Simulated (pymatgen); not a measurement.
# What a change of the lattice constants does to the lines of Ga₇Ni₃

Ga₇Ni₃ in the cubic space group Im3̄m, a = 8.363 Å (computed by DFT). Kinematic patterns for Mo Kα radiation (0.7107 Å), computed for this cell and for copies with all axes scaled by −2.0 % and +1.0 %.

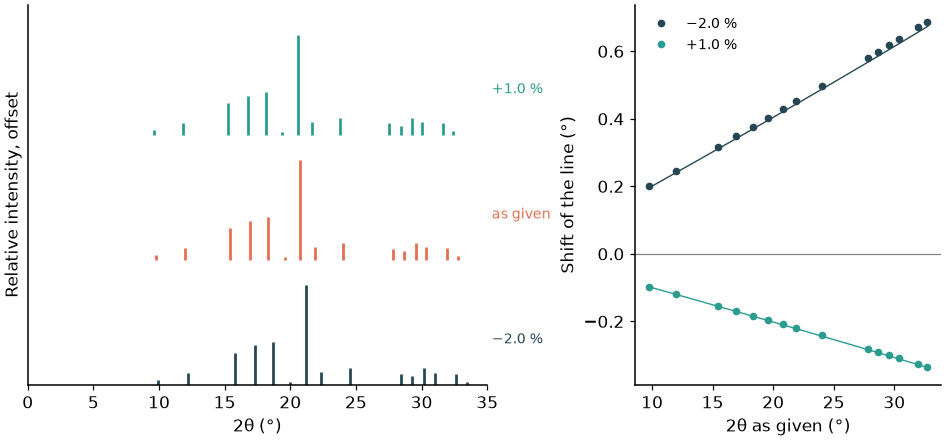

When every axis shrinks by 2.0 %, (200) at 9.75° moves by 0.20° and (622) at 32.74° by 0.69°. Differentiating Bragg's law gives Δ(2θ) = −2 tan θ · Δd/d (the curves on the right), so the same strain shifts lines at high angles most. That's why lattice constants are best taken from them. Whether Ga₇Ni₃ takes this structure at room conditions isn't tested here.

Measured cost of the runs behind these results (pymatgen, X-ray powder pattern, Ga7Ni3): 3 runs, 2 to 2.2 s each, on 1 thread of AMD EPYC 7R43 (Zen 3), shared host.
